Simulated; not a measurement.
# Cost against accuracy in the optics of BeVBr2O (model structure), part 2 of 2

How far do the settings move the optical read-outs of BeVBr2O (model structure)? The structure is a model built here, which may or may not match a known phase.

DFT, PBE+U, plane-wave PAW, default files, scalar-relativistic, independent-particle optical response without local fields.

So far. Step 4 (Functional LDA): The static polarisability goes from 1.68 to 1.77 Å, the least direct gap goes from 2.70 to 2.35 eV, the onset goes from 3.68 to 3.33 eV and the strongest peak stays at 7.36 eV, at about the same cost. Step 5 (Settings drawn wide): The static polarisability stays at 1.68 Å, the least direct gap stays at 2.70 eV, the onset stays at 3.68 eV and the strongest peak stays at 7.36 eV, at about the same cost.

**6. A changed input**

In this try the input is made faulty on purpose, to show what that does.

input.yaml

```yaml
crystal:
  lattice:
    - [4.4465857911, -0.0001812888, 0.0]
    - [0.0001341214, 3.2834713749, 0.0]
    - [0.0, 0.0, 18.95]
  atoms:
    - { symbol: Br, position: [8.2412e-06, 0.0001167273, 0.3958450822] }
    - { symbol: Br, position: [1.38948e-05, 0.0001167967, 0.6041549178] }
    - { symbol: V, position: [1.1068e-05, 0.500116762, 0.5], spin: 2.0 }
    - { symbol: O, position: [0.500011068, 0.500116762, 0.5] }
    - { symbol: Be, position: [0.500011068, 0.000116762, 0.5] }
magnetization:
  spin_polarized: true
kpoints:
  mp_grid: { grid: [6, 8, 1] }
scf:
  occupations: { method: gaussian, width: 0.02 }
  max_iter: 60
hamiltonian:
  xc: pbe
  pseudopotentials: { kind: paw }
  hubbard: [{ species: V, l: d, u_eff: 3.25 }]
output:
  optics:
    e_range: [0, 12]
    de: 0.05
    sigma: 0.05
    nscf_kmesh: { grid: [8, 12, 1] }
    bands: { spectra_wanted_up_to: 12 }
    scissors: -12.0
```

The run is started by

```sh
dft run input.yaml --threads 4 --pin off --max-ram 8192MiB --backend cpu --events-out ev --progress --plain --runs-dir out
```

Numbers of over 12 decimals in the logs are rounded to 6 here.

What it wrote:

```text
Warning: the atoms were moved onto the symmetric positions of the space group found under crystal.symmetry.tolerance 1.0e-5 (fractional; no operation is sought that the atoms, as they stand in a round, miss by more than twice it, and no atom is moved by as much as it), and the run uses the moved positions. Before a round's move an operation carried an atom to 2.51e-5 Å from where it should land, the largest such dist [...]
Br: projections on atomic orbitals take those of the free atom [Ar 3d10] 4s2 4p5, of charge +0.00 (hamiltonian.pseudopotentials.projection_atoms); the dataset's partial waves leave at most 2.8e-6 of an orbital's norm unspanned inside its sphere
V: projections on atomic orbitals take those of the free atom [Ne] 3s2 3p6 3d3 4s2, of charge +0.00 (hamiltonian.pseudopotentials.projection_atoms); the dataset's partial waves leave at most 5.8e-7 of an orbital's norm unspanned inside its sphere
O: projections on atomic orbitals take those of the free atom [He] 2s2 2p4, of charge +0.00 (hamiltonian.pseudopotentials.projection_atoms); the dataset's partial waves leave at most 1.9e-8 of an orbital's norm unspanned inside its sphere
Be: projections on atomic orbitals take those of the free atom [He] 2s2, of charge +0.00 (hamiltonian.pseudopotentials.projection_atoms); the dataset's partial waves leave at most 1.1e-9 of an orbital's norm unspanned inside its sphere
Engine: dft, aarch64-unknown-linux-gnu
Pseudopotentials: kind: paw
Pseudopotential: Br, paw, valence charge 7, recommended cutoff 420 eV (normal), Br.paw
Pseudopotential: V, paw, valence charge 13, recommended cutoff 420 eV (normal), V.paw
Pseudopotential: O, paw, valence charge 6, recommended cutoff 420 eV (normal), O.paw
Pseudopotential: Be, paw, valence charge 2, recommended cutoff 420 eV (normal), Be.paw
Functional definition: PBE
  parameter kappa = 0.804
  parameter beta = 0.066725
  exchange = pbe_x(kappa = kappa, mu = beta*pi^2/3)
  correlation = pbe_c(beta = beta)
Crystal: 5 atoms, lattice volume = 276.674 Å³
Basis set: ecut = 420 eV, 5443 PW (Γ)
Bands: 24, of which v1, the nominal top of the filled ones, is band 18 counted from 1 (17 counted from 0)
Symmetry: 8 space group operations
Space group: Pmmm (ITA 47), of the structure as read, at distance tolerance 6.5e-5 Å
Magnetic group: BNS 47.249 (UNI 347), of the structure as read, at distance tolerance 6.5e-5 Å
k-points: 20 of 48
Non-local potential: Br, projectors of the file, l = 0: 2, l = 1: 2, l = 2: 2
Non-local potential: V, projectors of the file, l = 0: 3, l = 1: 2, l = 2: 3, l = 3: 1
Non-local potential: O, projectors of the file, l = 0: 2, l = 1: 2, l = 2: 1
Non-local potential: Be, projectors of the file, l = 0: 2, l = 1: 2, l = 2: 1
[...]
WARN: output.optics: the band pass at 134 bands failed: optics analysis refused: output.optics.scissors = -12 eV cannot be applied: the least direct gap is 2.703653 eV, at k = (0.000000, 0.000000, 0.000000) in fractional coordinates (k-point 0, solve channel 0, both counted from 0), and the shift would move that transition to zero photon energy or below. Give a shift above -2.703653 eV, or none. The run goes on with spectra that are summed over 24 bands without it; where that sum gives spectra that were to be completed, the notice optics_band_completion says what they give
NSCF: frozen V_eff on 35 k-points
WARN: output.optics: not made: optics analysis refused: output.optics.scissors = -12 eV cannot be applied: the least direct gap is 2.703653 eV, at k = (0.000000, 0.000000, 0.000000) in fractional coordinates (k-point 0, solve channel 0, both counted from 0), and the shift would move that transition to zero photon energy or below. Give a shift above -2.703653 eV, or none. The run goes on to what it still can, and will not end as completed
SCF converged after 16 iterations
Magnetization: 3.0000 μB (19.0000 up, 16.0000 down)
Absolute magnetization: 3.1073 μB (∫|ρ↑−ρ↓|, with the PAW one-centre terms)
Spin contamination: 0.0142 ħ² per cell (⟨S²⟩ above its minimum at these occupations)
Per-site moments (μB) at R_I (Å): [(0.00852327, 1.059003), (0.00852327, 1.059003), (2.251374, 0.917108), (0.010326, 0.677216), (0.00615317, 0.677216)]
Free energy (F): -9140.871735 eV
Harris-Foulkes:  -9140.871735 eV  (|F-HF|=1.64e-11)
Internal energy: -9140.871735 eV  (E = F + TS)
E sigma→0 (E₀):  -9140.871735 eV
Fermi energy:    -0.821758 eV
--- Per-component energies (eV) ---
  E_band       = -574.170070
  E_kinetic    = 794.941128
  E_local      = -16147.907368  (includes V_loc(G=0)·N_el)
  E_nonlocal   = 154.065919
  E_hartree    = 7687.997392
  E_xc         = -750.114214
  E_vxc        = -483.552283  (∫ρ·V_xc dr)
  E_hubbard    = 1.201284  (on-site DFT+U / exact-exchange correction)
  E_vhub       = -3.641482  (the Hubbard potential's part of the band-sum identity)
  E_paw        = -5828.022648  (= ΣΔE_a)
  E_vpaw       = -264.073477  (= ΣTr[D̂ρ^β])
  E_aug_tail   = 0.002759  (compensation charges beyond the density's cutoff)
  E_ewald      = 4946.964013
  E_smearing   = -0.000000  (= −TS)
  E_closure    = 0.000000  (closes the sum)
  Σ components = -9140.871735   (vs F -9140.871735, Δ=0.00e0)
--- Band table (eV; the first three rows and the last of 40) ---
  k-point 0 ↑: bands = [... 14 lower, -3.6320, -3.3689, -3.0533, -2.4808, -2.1932, 0.5105, 1.4173, 1.6518, ... 2 higher]
  k-point 1 ↑: bands = [... 14 lower, -4.0233, -3.5529, -2.9952, -2.6674, -2.2637, 0.6736, 1.1715, 1.9043, ... 2 higher]
  k-point 2 ↑: bands = [... 14 lower, -4.5312, -3.9397, -2.8032, -2.5170, -2.4942, 0.9709, 1.1616, 2.4032, ... 2 higher]
  k-point 19 ↓: bands = [... 14 lower, -4.4032, -3.9075, 1.9665, 2.0929, 2.9838, 3.1113, 3.1851, 3.3461, ... 2 higher]
Occupation matrices written to <dir>
Error: optics analysis refused: output.optics.scissors = -12 eV cannot be applied: the least direct gap is 2.703653 eV, at k = (0.000000, 0.000000, 0.000000) in fractional coordinates (k-point 0, solve channel 0, both counted from 0), and the shift would move that transition to zero photon energy or below. Give a shift above -2.703653 eV, or none
```

Wall time 43 s (4 threads of Arm Neoverse V2, shared host); peak memory 1.6 GiB.

The run ended with an error after its SCF cycle had converged; no result of it is taken.

The program's message: “Error: optics analysis refused: output.optics.scissors = -12 eV cannot be applied: the least direct gap is 2.703653 eV, at k = (0.000000, 0.000000, 0.000000) in fractional coordinates (k-point 0, solv …”

The fault put into the input: a negative scissors shift larger than the direct gap (output.optics.scissors = -12.0).

The base run's input doesn't have this fault.

**7. Line width, 0.2 eV**

The broadening is typed; it stands in for lifetimes and for the finite mesh, and it sets peak heights.

Edit input.yaml of step 6 so:

```diff
@@ -17,3 +17,2 @@
   occupations: { method: gaussian, width: 0.02 }
-  max_iter: 60
 hamiltonian:
@@ -26,5 +25,4 @@
     de: 0.05
-    sigma: 0.05
+    sigma: 0.2
     nscf_kmesh: { grid: [8, 12, 1] }
     bands: { spectra_wanted_up_to: 12 }
-    scissors: -12.0
```

What it wrote:

```text
[...]
Crystal: 5 atoms, lattice volume = 276.674 Å³
Basis set: ecut = 420 eV, 5443 PW (Γ)
Bands: 24, of which v1, the nominal top of the filled ones, is band 18 counted from 1 (17 counted from 0)
[...]
k-points: 20 of 48
[...]
SCF 1 converged in 16 iterations: F = -9140.871735 eV  dr2 = 1.40e-12
[...]
SCF converged after 16 iterations
Magnetization: 3.0000 μB (19.0000 up, 16.0000 down)
[...]
Free energy (F): -9140.871735 eV
[...]
Fermi energy:    -0.821758 eV
[...]
(head of the table of spectra)
# eps_inf(xx yy zz) = 2.117276 2.264732 2.304900
# eps_inf_bands = all
# eps_inf_summed_bands(xx yy zz) = 2.078532 2.233943 2.267551
# eps_inf_completed(xx yy zz) = 2.117276 2.264732 2.304900
# k_sum = mesh_cells
# eps2_relative_error = 0.0005
# eps_inf_relative_error = 0.0046
# f_sum_n_eff(xx yy zz) = 22.039998 23.360364 21.844540 of n_electrons = 35.000000
# f_sum_n_eff_momentum_only(xx yy zz) = 19.733456 20.893921 19.437369
# n_bands = 60
# n_bands_set_by = photon_energy
# valid_up_to_ev = 16.344375
# evaluated_top_ev = 84.600000
# all_electron_strengths = true
# band_completion = completed
# lanczos_steps = 9
# wanted_up_to_ev = 12.000000
# change_inside_cells = 0.0011 (estimated)
```

It took 64 s on 4 threads; peak memory 1.8 GiB; 4.1 min of CPU time.

Read-outs, printed or worked out from the files:

```
static polarisability along x                         : 1.685 Å
onset (0.5 % absorbance, or the direct gap if higher) : 3.742 eV
strongest absorbance peak                             : 7.311 eV
peak absorbance                                       : 12.39 %
bands summed                                          : 60
spectra valid up to                                   : 16.34 eV
program's estimate of the k-sum error in Im epsilon   : 0.05 %
electrons in the f-sum                                : 22.04
```

The absorbance of the free sheet, E ∥ x has structure finer than the step of the table below, so its rows give means over 1 eV, whole bins alone (the curve runs from 0 to 12 eV). Peaks (eV: height): base run 5.3: 7.87, 6.5: 11.1, 7.3: 13.7, 9.2: 11.2, 10.6: 10.8, 11.2: 11.1, 11.7: 13.5; line width, 0.2 eV 7.3: 12.4, 9.2: 10.1, 11.7: 12.1.

The runs together, line E ∥ x. The absorbance of the free sheet, E ∥ x by photon energy; means over each step:

| photon energy (eV) | base run (%) | line width, 0.2 eV (%) |
| --- | --- | --- |
| 2 | 0 | 0 |
| 3 | 0.00454 | 0.0132 |
| 4 | 1.32 | 1.36 |
| 5 | 5.25 | 5.15 |
| 6 | 8.25 | 8.28 |
| 7 | 11.0 | 10.9 |
| 8 | 9.55 | 9.55 |
| 9 | 8.07 | 8.26 |
| 10 | 8.59 | 8.61 |
| 11 | 9.52 | 9.56 |

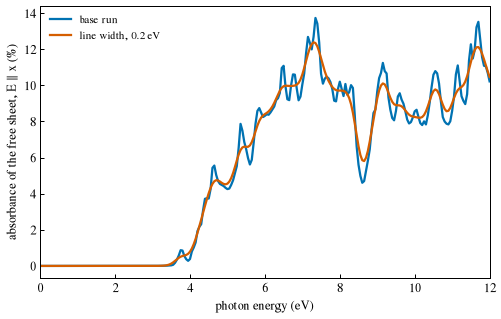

Absorbance of the free sheet, E ∥ x, plotted against photon energy.

The static polarisability stays at 1.68 Å, the least direct gap stays at 2.70 eV, the onset goes from 3.68 to 3.74 eV and the strongest peak goes from 7.36 to 7.31 eV, at about the same cost.

**8. Biaxial strain, x -2.0 %, y -2.0 %**

How does the response follow a deformation of the cell?

Edit input.yaml of step 7 so:

```diff
@@ -2,4 +2,4 @@
   lattice:
-    - [4.4465857911, -0.0001812888, 0.0]
-    - [0.0001341214, 3.2834713749, 0.0]
+    - [4.3576540753, -0.000177663, 0.0]
+    - [0.0001314389, 3.2178019474, 0.0]
     - [0.0, 0.0, 18.95]
@@ -25,4 +25,4 @@
     de: 0.05
-    sigma: 0.2
-    nscf_kmesh: { grid: [8, 12, 1] }
+    sigma: 0.05
+    nscf_kmesh: { grid: [10, 12, 1] }
     bands: { spectra_wanted_up_to: 12 }
```

What it wrote:

```text
[...]
Crystal: 5 atoms, lattice volume = 265.718 Å³
Basis set: ecut = 420 eV, 5191 PW (Γ)
Bands: 24, of which v1, the nominal top of the filled ones, is band 18 counted from 1 (17 counted from 0)
[...]
k-points: 20 of 48
[...]
SCF 1 converged in 16 iterations: F = -9140.825518 eV  dr2 = 5.13e-13
[...]
SCF converged after 16 iterations
Magnetization: 3.0000 μB (19.0000 up, 16.0000 down)
[...]
Free energy (F): -9140.825518 eV
[...]
Fermi energy:    -0.584316 eV
[...]
(head of the table of spectra)
# eps_inf(xx yy zz) = 2.134739 2.319782 2.358412
# eps_inf_bands = all
# eps_inf_summed_bands(xx yy zz) = 2.091451 2.286070 2.317508
# eps_inf_completed(xx yy zz) = 2.134739 2.319782 2.358412
# k_sum = mesh_cells
# eps2_relative_error = 0.0016
# eps_inf_relative_error = 0.0047
# f_sum_n_eff(xx yy zz) = 21.799020 23.228924 21.677113 of n_electrons = 35.000000
# f_sum_n_eff_momentum_only(xx yy zz) = 19.443056 20.780611 19.258811
# n_bands = 57
# n_bands_set_by = photon_energy
# valid_up_to_ev = 15.998844
# evaluated_top_ev = 83.150000
# all_electron_strengths = true
# band_completion = completed
# lanczos_steps = 9
# wanted_up_to_ev = 12.000000
# change_inside_cells = 0.0011 (estimated)
```

Run time: 71 s. Hardware: 4 threads; peak memory 1.9 GiB.

Read-outs, printed or worked out from the files:

| Item | Value |
| --- | --- |
| absolute magnetization | 3.098 μB |
| site moments | 0.01143, 0.01143, 2.203, 0.01418, 0.007004 μB |
| static polarisability along x | 1.711 Å |
| onset (0.5 % absorbance, or the direct gap if higher) | 3.830 eV |
| strongest absorbance peak | 7.365 eV |
| peak absorbance | 13.71 % |
| least direct gap on the mesh | 2.646 eV |
| bands summed | 57 |
| spectra valid up to | 16.00 eV |
| program's estimate of the k-sum error in Im epsilon | 0.16 % |
| electrons in the f-sum | 21.80 |

The atoms keep their fractional positions in the strained cell; they aren't relaxed.

The absorbance of the free sheet, E ∥ x has structure finer than the step of the table below, so its rows give means over 1 eV, whole bins alone (the curve runs from 0 to 12 eV). Peaks (eV: height): base run 5.3: 7.87, 6.5: 11.1, 7.3: 13.7, 9.2: 11.2, 10.6: 10.8, 11.2: 11.1, 11.7: 13.5; biaxial strain, x -2.0 %, y -2.0 % 6.5: 10.9, 7.3: 13.6, 7.7: 13.5, 8.2: 12.2, 9.3: 12.9, 10.9: 10.9, 11.3: 10.8.

The runs together, line E ∥ x. The absorbance of the free sheet, E ∥ x by photon energy; means over each step:

| photon energy (eV) | base run (%) | biaxial strain, x -2.0 %, y -2.0 % (%) |
| --- | --- | --- |
| 2 | 0 | 0 |
| 3 | 0.00454 | 0.00423 |
| 4 | 1.32 | 1.04 |
| 5 | 5.25 | 5.13 |
| 6 | 8.25 | 8.14 |
| 7 | 11.0 | 10.2 |
| 8 | 9.55 | 11.4 |
| 9 | 8.07 | 8.35 |
| 10 | 8.59 | 9.21 |
| 11 | 9.52 | 9.90 |

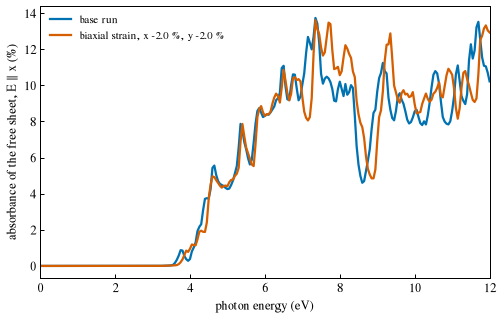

Absorbance of the free sheet, E ∥ x against photon energy.

The static polarisability goes from 1.68 to 1.71 Å, the least direct gap goes from 2.70 to 2.65 eV, the onset goes from 3.68 to 3.83 eV and the strongest peak stays at 7.36 eV, at about the same cost.

**9. Runs side by side**

Missteps, static runs and runs along another axis are left out of this table.

Times are for 4 threads of Arm Neoverse V2, shared host. The series side by side:

| no. | run | static polarisability along x (Å) | onset (0.5 % absorbance, or the direct gap if higher) (eV) | least direct gap on the mesh (eV) | strongest absorbance peak (eV) | time | memory (GiB) |
| --- | --- | --- | --- | --- | --- | --- | --- |
| 1 | spectrum | 1.684 | 3.684 | 2.704 | 7.364 | 62 s | 1.8 |
| 2 | functional LDA | 1.768 | 3.327 | 2.353 | 7.359 | 64 s | 1.8 |
| 3 | settings drawn wide | 1.684 | 3.684 | 2.704 | 7.364 | 64 s | 1.8 |
| 4 | line width, 0.2 eV | 1.685 | 3.742 | 2.704 | 7.311 | 64 s | 1.8 |
| 5 | biaxial strain, x -2.0 %, y -2.0 % | 1.711 | 3.830 | 2.646 | 7.365 | 71 s | 1.9 |

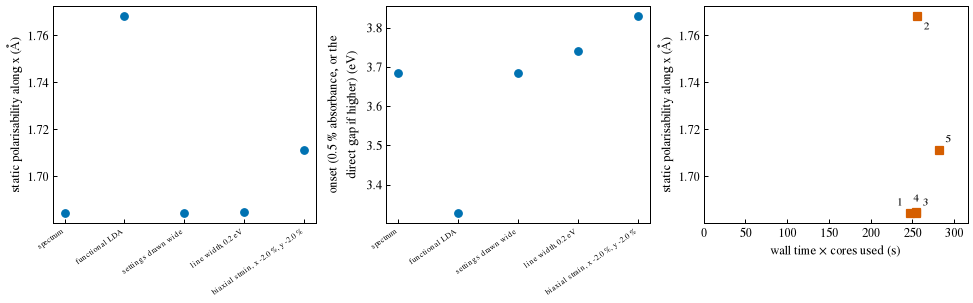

The series as plots; the last panel sets the first result against cost, with the runs numbered as in the table.

**10. Results**

| Item | Value |
| --- | --- |
| static polarisability along x | 1.68 Å |
| onset (0.5 % absorbance, or the direct gap if higher) | 3.68 eV |
| strongest absorbance peak | 7.36 eV |
| peak absorbance | 13.8 % |

The static polarisability, missteps apart, moves most in “functional LDA” (+5 %) and “biaxial strain, x -2.0 %, y -2.0 %” (+2 %). It changes by under 1 % in “line width, 0.2 eV” and “settings drawn wide”. The absorbance passes 0.5 % only at 3.68 eV, 0.98 eV above the least direct gap: the lowest transitions are weak or forbidden for this polarisation, or few states take part. Across the runs of step 9 the static polarisability along x runs from 1.68 Å (spectrum) to 1.77 Å (functional LDA). Excitons and phonon-assisted transitions are missing, and so are local fields. In the base run ε includes the program's bounded estimate of what the bands above those summed add. The magnetic state comes from one start and need not be the lowest. In the base run the cell is 18.9 Å high, and the in-plane polarisability is (ε − 1) times that height over 4π; a run in another cell uses its own height.

[Logs are printed without paths, hosts, clocks, repeated set-up lines and the standing remarks that a program may print on its own settings, such as how far it seeks lower states.]

[Hosts, paths, dates, database ids (printed as entryN), source tags and the programs' standing remarks are cut or masked in the printed files.]
